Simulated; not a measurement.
# AlGaAs2: scans of the energy surface

The task, for AlGaAs2: compute the harmonic modes and map the energy over biaxial and axial strain.

Method: DFT r2SCAN, scalar-relativistic, plane waves, PAW.

1 further run of the same task is left out (set aside as unsound or not needed).

## 1. The system as given

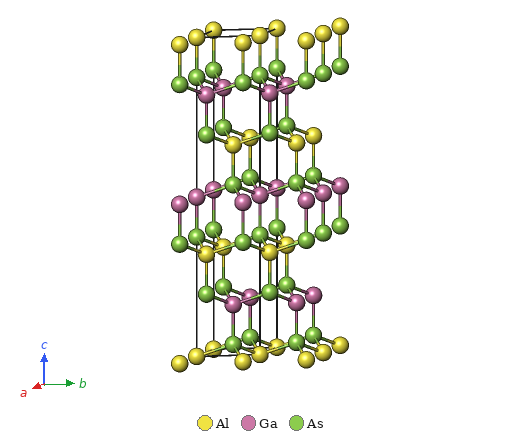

The starting structure, seen slightly off an axis (aluminium yellow, gallium pink, arsenic green). 2×2×1 cells are drawn. Atoms on the faces are drawn again on the opposite ones. The cell drawn here is the conventional one.

Structure file:

```xyz
4
Lattice="2.0059 1.1581 6.5503 -2.0059 1.1581 6.5503 0.0000 -2.3162 6.5503" Properties=species:S:1:pos:R:3 pbc="T T T"
Al    0.0000    0.0000   19.6449
Ga    0.0000    0.0000    9.8295
As    0.0000    0.0000    2.4536
As    0.0000    0.0000   12.2862
```

It goes back to an entry of the Materials Project, which need not be the stable form.

It is the result of an earlier relaxation at this level (volume 22.82 Å³/atom; gap on the mesh: 1.34 eV).

## 2. Zero of energy

Reference values: F = -14061.9898 eV; pressure 0.00 GPa; largest force 0.003 eV/Å; gap on the mesh 1.34 eV. It was computed beforehand with the settings of the runs below.

## 3. Normal modes

Input file input.yaml:

```yaml
crystal:
  lattice:
    - [2.0059055873, 1.1581101308, 6.5502503557]
    - [-2.0059055873, 1.1581101308, 6.5502503557]
    - [0.0, -2.3162202616, 6.5502503557]
  atoms:
    - { symbol: Al, position: [0.9997014524, 0.9997014524, 0.9997014524] }
    - { symbol: Ga, position: [0.5002093937, 0.5002093937, 0.5002093937] }
    - { symbol: As, position: [0.1248616693, 0.1248616693, 0.1248616693] }
    - { symbol: As, position: [0.6252284846, 0.6252284846, 0.6252284846] }
basis:
  ecutwfc: 500
kpoints:
  mp_grid: { grid: [12, 12, 12] }
hamiltonian:
  xc: r2scan
scf:
  occupations: { method: gaussian, width: 0.05 }
output:
  eigenvalues: true
phonons:
  method: fd
  supercell: [1, 1, 1]
  amplitude: 0.02
  eigenvectors: true
  dielectric: false
```

Launch:

```console
dft run input.yaml --threads 2 --pin off --max-ram 5120MiB --backend cpu --events-out ev --progress --plain --runs-dir out
```

The program printed:

```text
Warning: RAYON_NUM_THREADS=2 ignored (pool sized by the plan → 2); use --threads N
Engine: dft, aarch64-unknown-linux-gnu
Pseudopotentials: kind: paw
Pseudopotential: Al, paw, valence charge 3, recommended cutoff 500 eV (meta_gga), Al.paw
Pseudopotential: Ga, paw, valence charge 13, recommended cutoff 500 eV (meta_gga), Ga.paw
Pseudopotential: As, paw, valence charge 15, recommended cutoff 500 eV (meta_gga), As.paw
Functional definition: r2SCAN
  parameter k0 = 0.174
  parameter k1 = 0.065
  parameter a1 = 4.9479
  exchange = r2scan_x(k0 = k0, k1 = k1, a1 = a1)
  correlation = r2scan_c
Crystal: 4 atoms, lattice volume = 91.300 Å³
Basis set: ecut = 500 eV, 2345 PW (Γ), exchange–correlation on 270×270×270 points (125 copies of the dense FFT grid, shifted against one another)
Bands: 28, of which v1, the nominal top of the filled ones, is band 23 counted from 1 (22 counted from 0)
Symmetry: 6 space group operations
k-points: 189 of 1728 (time reversal used)
Non-local potential: Al, projectors of the file, l = 0: 2, l = 1: 2, l = 2: 1
Non-local potential: Ga, projectors of the file, l = 0: 2, l = 1: 2, l = 2: 3, l = 3: 1
Non-local potential: As, projectors of the file, l = 0: 2, l = 1: 2, l = 2: 3, l = 3: 1
PAW form: soft (Blöchl's): semilocal exchange-correlation on the pseudo side does not see the compensation charge
PAW frozen core: Al, regenerated for the run's functional (the file was generated under x = pbe(κ = 0.804, μ = 0.2195149727645171), c = pbe(β = 0.06672455060314922))
PAW frozen core: Ga, regenerated for the run's functional (the file was generated under x = pbe(κ = 0.804, μ = 0.2195149727645171), c = pbe(β = 0.06672455060314922))
PAW frozen core: As, regenerated for the run's functional (the file was generated under x = pbe(κ = 0.804, μ = 0.2195149727645171), c = pbe(β = 0.06672455060314922))
PAW one-centre angular grid: Al, 302 points (default); XC on 160 Gauss nodes
PAW one-centre angular grid: Ga, 590 points (default); XC on 160 Gauss nodes
PAW one-centre angular grid: As, 590 points (default); XC on 160 Gauss nodes
Initial density: superposition of atomic densities (neutral atoms: chi_scale 0, normalization atom), corrected by the library's trained network
Initial wavefunctions: pseudopotential atomic-orbital guess
Functional: x = r2scan, c = r2scan; τ floored in thin density (d = 2e-4 eV/Å³)
SCF iter   1: F=—  HF=-14061.962156 eV  |F-HF|=—  |Δ(HF+E_count)|=         —  Δρ=6.08e-3  dr2=2.49e-2  dr2_τ=1.30e-2  ethr=1.77e-3  ⟨swp⟩=6.3  Hψ=23296  notcnv=0
preconditioner: auto → Resta (q_TF=auto, 2.434 Å⁻¹)  ε∞=3.2  [insulator: Δε(μ)=1.264 eV  Ē_g=13.324 eV  σ=0.050 eV  W_gap=1.00  n_scr=28 (ndim 8)  ℏωp=19.8 eV  f_vac=0.039  D(μ)=0.00/eV (n_scr^D=0)  ε∞_Penn≈3.2]
SCF iter   2: F=—  HF=-14061.990663 eV  |F-HF|=—  |Δ(HF+E_count)|=   2.85e-2  Δρ=2.01e-3  dr2=4.63e-3  dr2_τ=5.78e-5  ethr=5.42e-5  ⟨swp⟩=2.0  Hψ=11909  notcnv=0  defer=189
SCF iter   3: F=—  HF=-14061.989924 eV  |F-HF|=—  |Δ(HF+E_count)|=   7.39e-4  Δρ=1.51e-3  dr2=1.79e-3  dr2_τ=1.25e-5  ethr=1.01e-5  ⟨swp⟩=2.0  Hψ=6519  notcnv=0  defer=189
SCF iter   4: F=—  HF=-14061.989819 eV  |F-HF|=—  |Δ(HF+E_count)|=   1.05e-4  Δρ=2.56e-4  dr2=5.20e-5  dr2_τ=1.87e-6  ethr=3.90e-6  ⟨swp⟩=3.0  Hψ=9410  notcnv=0  defer=189
SCF iter   5: F=—  HF=-14061.989807 eV  |F-HF|=—  |Δ(HF+E_count)|=   1.19e-5  Δρ=1.29e-4  dr2=1.36e-5  dr2_τ=2.49e-7  ethr=1.13e-7  ⟨swp⟩=2.0  Hψ=9450  notcnv=0  defer=189
SCF iter   6: F=—  HF=-14061.989811 eV  |F-HF|=—  |Δ(HF+E_count)|=   4.01e-6  Δρ=3.68e-5  dr2=2.17e-6  dr2_τ=2.33e-8  ethr=2.95e-8  ⟨swp⟩=2.2  Hψ=6671  notcnv=0  defer=189
SCF iter   7: F=—  HF=-14061.989783 eV  |F-HF|=—  |Δ(HF+E_count)|=   2.78e-5  Δρ=1.08e-5  dr2=1.73e-7  dr2_τ=9.93e-10  ethr=4.71e-9  ⟨swp⟩=2.0  Hψ=6355  notcnv=0  defer=188
SCF iter   8: F=—  HF=-14061.989783 eV  |F-HF|=—  |Δ(HF+E_count)|=   5.13e-8  Δρ=2.75e-6  dr2=9.54e-9  dr2_τ=1.62e-10  ethr=3.75e-10  ⟨swp⟩=2.0  Hψ=8505  notcnv=0  defer=188
SCF iter   9: F=—  HF=-14061.989783 eV  |F-HF|=—  |Δ(HF+E_count)|=   1.10e-9  Δρ=1.06e-6  dr2=1.42e-9  dr2_τ=9.72e-12  ethr=2.07e-11  ⟨swp⟩=2.0  Hψ=8505  notcnv=0  defer=188
SCF iter  10: F=-14061.989783 eV  HF=-14061.989783 eV  |F-HF|=2.44e-10  |Δ(HF+E_count)|=  1.46e-10  Δρ=3.22e-7  dr2=1.81e-10  dr2_τ=2.93e-12  ethr=2.17e-12  ⟨swp⟩=8.9  Hψ=23346  notcnv=0
SCF 1 converged in 10 iterations: F = -14061.989783 eV  dr2 = 1.81e-10
Initial density: handed on by an earlier stage of this run
Initial wavefunctions: those handed on with the density
[... 2 lines left out ...]
preconditioner: auto → Resta (q_TF=auto, 2.434 Å⁻¹)  ε∞=3.2  [insulator: Δε(μ)=1.340 eV  Ē_g=13.211 eV  σ=0.050 eV  W_gap=1.00  n_scr=28 (ndim 8)  ℏωp=19.8 eV  f_vac=0.035  D(μ)=0.00/eV (n_scr^D=0)  ε∞_Penn≈3.2]
[... 1 line left out ...]
SCF 2 converged in 2 iterations: F = -14061.989783 eV  dr2 = 4.79e-11
Symmetry: 2 space group operations
k-points: 476 of 1728 (time reversal used)
[... 2 lines left out ...]
preconditioner: auto → Resta (q_TF=auto, 2.434 Å⁻¹)  ε∞=3.2  [insulator: Δε(μ)=1.313 eV  Ē_g=13.212 eV  σ=0.050 eV  W_gap=1.00  n_scr=28 (ndim 8)  ℏωp=19.8 eV  f_vac=0.035  D(μ)=0.00/eV (n_scr^D=0)  ε∞_Penn≈3.2]
[... 7 lines left out ...]
SCF 3 converged in 8 iterations: F = -14061.987764 eV  dr2 = 4.02e-11
[... 2 lines left out ...]
preconditioner: auto → Resta (q_TF=auto, 2.434 Å⁻¹)  ε∞=3.3  [insulator: Δε(μ)=1.310 eV  Ē_g=13.207 eV  σ=0.050 eV  W_gap=1.00  n_scr=28 (ndim 8)  ℏωp=19.8 eV  f_vac=0.035  D(μ)=0.00/eV (n_scr^D=0)  ε∞_Penn≈3.3]
[... 5 lines left out ...]
SCF 4 converged in 6 iterations: F = -14061.987765 eV  dr2 = 2.96e-11
[... 2 lines left out ...]
preconditioner: auto → Resta (q_TF=auto, 2.434 Å⁻¹)  ε∞=3.3  [insulator: Δε(μ)=1.312 eV  Ē_g=13.210 eV  σ=0.050 eV  W_gap=1.00  n_scr=28 (ndim 8)  ℏωp=19.8 eV  f_vac=0.035  D(μ)=0.00/eV (n_scr^D=0)  ε∞_Penn≈3.3]
[... 7 lines left out ...]
SCF 5 converged in 8 iterations: F = -14061.987883 eV  dr2 = 2.62e-11
[... 2 lines left out ...]
preconditioner: auto → Resta (q_TF=auto, 2.434 Å⁻¹)  ε∞=3.2  [insulator: Δε(μ)=1.307 eV  Ē_g=13.214 eV  σ=0.050 eV  W_gap=1.00  n_scr=28 (ndim 8)  ℏωp=19.8 eV  f_vac=0.035  D(μ)=0.00/eV (n_scr^D=0)  ε∞_Penn≈3.2]
[... 6 lines left out ...]
SCF iter   8: F=-14061.987896 eV  HF=-14061.987896 eV  |F-HF|=0.00e0  |Δ(HF+E_count)|=  9.09e-11  Δρ=9.54e-8  dr2=1.22e-11  dr2_τ=1.06e-13  ethr=1.00e-12  ⟨swp⟩=4.0  Hψ=43876  notcnv=0
SCF 6 converged in 8 iterations: F = -14061.987896 eV  dr2 = 1.22e-11
iter 1 solved again at ethr=3.47e-7 eV; its pass at ethr=3.10e-3 eV (dr2=1.59e-4 eV) is discarded
SCF iter   1: F=—  HF=-14061.987720 eV  |F-HF|=—  |Δ(HF+E_count)|=         —  Δρ=4.05e-4  dr2=1.42e-4  dr2_τ=4.59e-6  ethr=3.47e-7  ⟨swp⟩=3.0  Hψ=68903  notcnv=0  defer=475
preconditioner: auto → Resta (q_TF=auto, 2.434 Å⁻¹)  ε∞=3.3  [insulator: Δε(μ)=1.334 eV  Ē_g=13.210 eV  σ=0.050 eV  W_gap=1.00  n_scr=28 (ndim 8)  ℏωp=19.8 eV  f_vac=0.035  D(μ)=0.00/eV (n_scr^D=0)  ε∞_Penn≈3.3]
SCF iter   2: F=—  HF=-14061.987738 eV  |F-HF|=—  |Δ(HF+E_count)|=   1.76e-5  Δρ=2.37e-4  dr2=4.71e-5  dr2_τ=3.02e-7  ethr=3.09e-7  ⟨swp⟩=1.9  Hψ=14088  notcnv=0  defer=475
SCF iter   3: F=—  HF=-14061.987753 eV  |F-HF|=—  |Δ(HF+E_count)|=   1.51e-5  Δρ=3.48e-5  dr2=1.04e-6  dr2_τ=8.45e-9  ethr=1.02e-7  ⟨swp⟩=2.0  Hψ=16650  notcnv=0  defer=475
SCF iter   4: F=—  HF=-14061.987725 eV  |F-HF|=—  |Δ(HF+E_count)|=   2.74e-5  Δρ=1.85e-5  dr2=2.58e-7  dr2_τ=2.53e-9  ethr=2.26e-9  ⟨swp⟩=2.0  Hψ=19040  notcnv=0  defer=475
SCF iter   5: F=—  HF=-14061.987725 eV  |F-HF|=—  |Δ(HF+E_count)|=   7.42e-8  Δρ=4.05e-6  dr2=2.08e-8  dr2_τ=2.27e-10  ethr=5.62e-10  ⟨swp⟩=2.0  Hψ=19040  notcnv=0  defer=475
SCF iter   6: F=—  HF=-14061.987725 eV  |F-HF|=—  |Δ(HF+E_count)|=  1.26e-10  Δρ=1.30e-6  dr2=1.77e-9  dr2_τ=2.16e-11  ethr=4.51e-11  ⟨swp⟩=2.0  Hψ=19040  notcnv=0  defer=475
SCF iter   7: F=—  HF=-14061.987725 eV  |F-HF|=—  |Δ(HF+E_count)|=   1.90e-9  Δρ=3.81e-7  dr2=1.71e-10  dr2_τ=3.50e-12  ethr=3.84e-12  ⟨swp⟩=2.0  Hψ=23800  notcnv=0  defer=475
SCF iter   8: F=-14061.987725 eV  HF=-14061.987725 eV  |F-HF|=9.09e-12  |Δ(HF+E_count)|=  4.73e-11  Δρ=1.45e-7  dr2=1.59e-11  dr2_τ=2.54e-13  ethr=1.00e-12  ⟨swp⟩=4.3  Hψ=48262  notcnv=0
SCF 7 converged in 8 iterations: F = -14061.987725 eV  dr2 = 1.59e-11
```

It took 9 min on 2 threads of Arm Neoverse V2, shared host.

The run hit its time limit, so its numbers aren't used.

## 4. Next: biaxial against axial strain

The cell is strained by p along both x and y and by q along z, with fractional coordinates fixed.

## 5. p = -0.080, q = -0.080

input.yaml, as its differences from that of step 3:

```diff
@@ -2,5 +2,5 @@
   lattice:
-    - [2.0059055873, 1.1581101308, 6.5502503557]
-    - [-2.0059055873, 1.1581101308, 6.5502503557]
-    - [0.0, -2.3162202616, 6.5502503557]
+    - [1.8454331403, 1.0654613203, 6.0262303272]
+    - [-1.8454331403, 1.0654613203, 6.0262303272]
+    - [0.0, -2.1309226407, 6.0262303272]
   atoms:
@@ -19,8 +19,4 @@
 output:
+  forces: true
+  stress: true
   eigenvalues: true
-phonons:
-  method: fd
-  supercell: [1, 1, 1]
-  amplitude: 0.02
-  eigenvectors: true
-  dielectric: false
```

Launch:

```console
dft run input.yaml --threads 2 --pin off --max-ram 5120MiB --backend cpu --events-out ev --progress --plain --runs-dir out
```

The program printed, shortened:

```text
Warning: RAYON_NUM_THREADS=2 ignored (pool sized by the plan → 2); use --threads N
[...]
[... 5 set-up lines as earlier in the session ...]
[...]
Crystal: 4 atoms, lattice volume = 71.094 Å³
Basis set: ecut = 500 eV, 1779 PW (Γ), FFT grids on a1−a3, a2−a3, a3, exchange–correlation on 108×108×192 points (64 copies of the dense FFT grid, shifted against one another)
Bands: 28, of which v1, the nominal top of the filled ones, is band 23 counted from 1 (22 counted from 0)
[... 1 set-up line as earlier in the session ...]
Space group: R3m (ITA 160), of the structure as read, at distance tolerance 4.1e-5 Å
k-points: 189 of 1728 (time reversal used)
[...]
SCF iter   1: F=—  HF=-14060.317301 eV  |F-HF|=—  |Δ(HF+E_count)|=         —  Δρ=6.28e-3  dr2=2.49e-2  dr2_τ=3.35e-2  ethr=1.77e-3  ⟨swp⟩=6.4  Hψ=24242  notcnv=0
[...]
SCF iter   8: F=-14060.382117 eV  HF=-14060.382117 eV  |F-HF|=1.04e-8  |Δ(HF+E_count)|=   5.36e-8  Δρ=2.48e-6  dr2=6.73e-9  dr2_τ=1.76e-10  ethr=2.17e-10  ⟨swp⟩=5.5  Hψ=20830  notcnv=0
[...]
SCF converged after 8 iterations
Free energy (F): -14060.382117 eV
[...]
E sigma→0 (E₀):  -14060.382117 eV
Fermi energy:    11.062771 eV
[...]
--- Forces (eV/Å), atoms counted from 1 ---
  atom   1  Al     0.00000000    -0.00000000     0.02315071
  atom   2  Ga     0.00000000     0.00000000    -0.02776455
  atom   3  As    -0.00000000     0.00000000    -0.00772589
  atom   4  As     0.00000000    -0.00000000     0.01238468
[...]
--- Stress (GPa, compression-positive) ---
       31.737543       0.000000       0.000000
        0.000000      31.737543       0.000000
        0.000000       0.000000      31.671789
  P = ⅓ Tr σ = 31.7156 GPa (317.156 kbar)
--- Band table (eV; the first three rows and the last of 189) ---
[... band rows left out ...]
[...]
```

Wall time 33 s (2 threads of Arm Neoverse V2, shared host); peak memory 0.71 GiB.

## 6. p = -0.080, q = 0.000

input.yaml, as its differences from that of step 5:

```diff
@@ -2,5 +2,5 @@
   lattice:
-    - [1.8454331403, 1.0654613203, 6.0262303272]
-    - [-1.8454331403, 1.0654613203, 6.0262303272]
-    - [0.0, -2.1309226407, 6.0262303272]
+    - [1.8454331403, 1.0654613203, 6.5502503557]
+    - [-1.8454331403, 1.0654613203, 6.5502503557]
+    - [0.0, -2.1309226407, 6.5502503557]
   atoms:
```

Launch:

```console
dft run input.yaml --threads 2 --pin off --max-ram 5120MiB --backend cpu --events-out ev --progress --plain --runs-dir out
```

The program printed, shortened:

```text
Warning: RAYON_NUM_THREADS=2 ignored (pool sized by the plan → 2); use --threads N
[...]
[... 5 set-up lines as earlier in the session ...]
[...]
Crystal: 4 atoms, lattice volume = 77.276 Å³
Basis set: ecut = 500 eV, 1979 PW (Γ), FFT grids on a1−a3, a2−a3, a3, exchange–correlation on 108×108×216 points (64 copies of the dense FFT grid, shifted against one another)
Bands: 28, of which v1, the nominal top of the filled ones, is band 23 counted from 1 (22 counted from 0)
[... 1 set-up line as earlier in the session ...]
Space group: R3m (ITA 160), of the structure as read, at distance tolerance 4.3e-5 Å
k-points: 189 of 1728 (time reversal used)
[...]
SCF iter   1: F=—  HF=-14060.992958 eV  |F-HF|=—  |Δ(HF+E_count)|=         —  Δρ=6.50e-3  dr2=2.69e-2  dr2_τ=2.55e-2  ethr=1.77e-3  ⟨swp⟩=6.3  Hψ=23546  notcnv=0
[...]
SCF iter   8: F=-14061.043518 eV  HF=-14061.043518 eV  |F-HF|=2.26e-10  |Δ(HF+E_count)|=   4.06e-8  Δρ=2.65e-6  dr2=8.17e-9  dr2_τ=1.68e-10  ethr=2.17e-10  ⟨swp⟩=5.3  Hψ=20522  notcnv=0
[...]
SCF converged after 8 iterations
Free energy (F): -14061.043518 eV
[...]
E sigma→0 (E₀):  -14061.043518 eV
Fermi energy:    9.876776 eV
[...]
--- Forces (eV/Å), atoms counted from 1 ---
  atom   1  Al     0.00000000    -0.00000000     1.20082887
  atom   2  Ga     0.00000000    -0.00000000     1.10871073
  atom   3  As     0.00000000     0.00000000    -1.06271866
  atom   4  As     0.00000000     0.00000000    -1.24682006
[...]
--- Stress (GPa, compression-positive) ---
       25.470272       0.000000       0.000000
        0.000000      25.470272       0.000000
        0.000000       0.000000       5.631535
  P = ⅓ Tr σ = 18.8574 GPa (188.574 kbar)
--- Band table (eV; the first three rows and the last of 189) ---
[... band rows left out ...]
[...]
```

It took 34 s on 2 threads of Arm Neoverse V2, shared host; peak memory 0.75 GiB.

## 7. Point p = -0.080, q = 0.080

input.yaml, as its differences from that of step 6:

```diff
@@ -2,5 +2,5 @@
   lattice:
-    - [1.8454331403, 1.0654613203, 6.5502503557]
-    - [-1.8454331403, 1.0654613203, 6.5502503557]
-    - [0.0, -2.1309226407, 6.5502503557]
+    - [1.8454331403, 1.0654613203, 7.0742703842]
+    - [-1.8454331403, 1.0654613203, 7.0742703842]
+    - [0.0, -2.1309226407, 7.0742703842]
   atoms:
```

Launch:

```console
dft run input.yaml --threads 2 --pin off --max-ram 5120MiB --backend cpu --events-out ev --progress --plain --runs-dir out
```

The program printed, shortened:

```text
[...]
SCF converged after 8 iterations
Free energy (F): -14060.988219 eV
[...]
E sigma→0 (E₀):  -14060.988219 eV
Fermi energy:    8.816092 eV
[...]
--- Forces (eV/Å), atoms counted from 1 ---
  atom   1  Al     0.00000000    -0.00000000     1.29354283
  atom   2  Ga     0.00000000    -0.00000000     1.15158026
  atom   3  As    -0.00000000     0.00000000    -1.09805056
  atom   4  As    -0.00000000     0.00000000    -1.34702598
[...]
--- Stress (GPa, compression-positive) ---
       20.544033       0.000000       0.000000
        0.000000      20.544033       0.000000
        0.000000       0.000000      -6.893534
  P = ⅓ Tr σ = 11.3982 GPa (113.982 kbar)
--- Band table (eV; the first three rows and the last of 189) ---
  k-point 0: bands = ["-27.4598", "-27.4598", "-27.4521", "-27.4393", "-27.4393", "-27.1811", "-27.1707", "-27.1707", "-27.1349", "-27.1349", "-7.1422", "-7.0927", "-7.0927", "-6.9786", "-6.9786", "-5.3359", "-4.0979", "1.4834", "7.2515", "7.7524", "7.7524", "8.4808", "8.4808", "9.2431", [...]
[...]
```

Run time: 40 s. Hardware: 2 threads of Arm Neoverse V2, shared host; peak memory 0.78 GiB.

## 8. At p = 0.000, q = -0.080

input.yaml, as its differences from that of step 7:

```diff
@@ -2,5 +2,5 @@
   lattice:
-    - [1.8454331403, 1.0654613203, 7.0742703842]
-    - [-1.8454331403, 1.0654613203, 7.0742703842]
-    - [0.0, -2.1309226407, 7.0742703842]
+    - [2.0059055873, 1.1581101308, 6.0262303272]
+    - [-2.0059055873, 1.1581101308, 6.0262303272]
+    - [0.0, -2.3162202616, 6.0262303272]
   atoms:
```

Launch:

```console
dft run input.yaml --threads 2 --pin off --max-ram 5120MiB --backend cpu --events-out ev --progress --plain --runs-dir out
```

The program printed, shortened:

```text
[...]
SCF converged after 8 iterations
Free energy (F): -14061.565884 eV
[...]
E sigma→0 (E₀):  -14061.565884 eV
Fermi energy:    8.716708 eV
[...]
--- Forces (eV/Å), atoms counted from 1 ---
  atom   1  Al     0.00000000    -0.00000000    -1.33287526
  atom   2  Ga     0.00000000    -0.00000000    -1.31002781
  atom   3  As     0.00000000     0.00000000     1.26034183
  atom   4  As     0.00000000     0.00000000     1.38256819
[...]
--- Stress (GPa, compression-positive) ---
        2.127082       0.000000       0.000000
        0.000000       2.127082       0.000000
        0.000000       0.000000      21.101801
  P = ⅓ Tr σ = 8.4520 GPa (84.520 kbar)
--- Band table (eV; the first three rows and the last of 189) ---
  k-point 0: bands = ["-27.4858", "-27.4858", "-27.4594", "-27.4500", "-27.4500", "-27.3746", "-27.3511", "-27.3511", "-27.3342", "-27.3342", "-7.2497", "-7.1134", "-7.1134", "-7.0406", "-7.0406", "-5.3078", "-2.9832", "1.3198", "6.4824", "6.4824", "7.9149", "7.9149", "8.1515", "9.2819", [...]
[...]
```

It took 40 s on 2 threads of Arm Neoverse V2, shared host; peak memory 0.78 GiB.

## 9. At p = 0.000, q = 0.080

input.yaml, as its differences from that of step 8:

```diff
@@ -2,5 +2,5 @@
   lattice:
-    - [2.0059055873, 1.1581101308, 6.0262303272]
-    - [-2.0059055873, 1.1581101308, 6.0262303272]
-    - [0.0, -2.3162202616, 6.0262303272]
+    - [2.0059055873, 1.1581101308, 7.0742703842]
+    - [-2.0059055873, 1.1581101308, 7.0742703842]
+    - [0.0, -2.3162202616, 7.0742703842]
   atoms:
```

Launch:

```console
dft run input.yaml --threads 2 --pin off --max-ram 5120MiB --backend cpu --events-out ev --progress --plain --runs-dir out
```

The program printed, shortened:

```text
[...]
SCF converged after 8 iterations
Free energy (F): -14061.734299 eV
[...]
E sigma→0 (E₀):  -14061.734299 eV
Fermi energy:    6.543101 eV
[...]
--- Forces (eV/Å), atoms counted from 1 ---
  atom   1  Al     0.00000000     0.00000000     0.26170031
  atom   2  Ga     0.00000000     0.00000000     0.22806944
  atom   3  As     0.00000000    -0.00000000    -0.22655216
  atom   4  As     0.00000000    -0.00000000    -0.26319729
[...]
--- Stress (GPa, compression-positive) ---
       -1.417601       0.000000       0.000000
        0.000000      -1.417601      -0.000000
        0.000000      -0.000000      -9.881026
  P = ⅓ Tr σ = -4.2387 GPa (-42.387 kbar)
--- Band table (eV; the first three rows and the last of 189) ---
  k-point 0: bands = ["-29.4075", "-29.4075", "-29.3957", "-29.3923", "-29.3923", "-29.2067", "-29.1964", "-29.1964", "-29.1725", "-29.1725", "-8.9203", "-8.8919", "-8.8919", "-8.8295", "-8.8295", "-6.2242", "-5.0429", "0.2565", "5.3908", "5.3908", "5.7756", "6.1474", "6.1474", "6.9366", [...]
[...]
```

Wall time 54 s (2 threads of Arm Neoverse V2, shared host); peak memory 0.88 GiB.

[end of part 1 of 2]
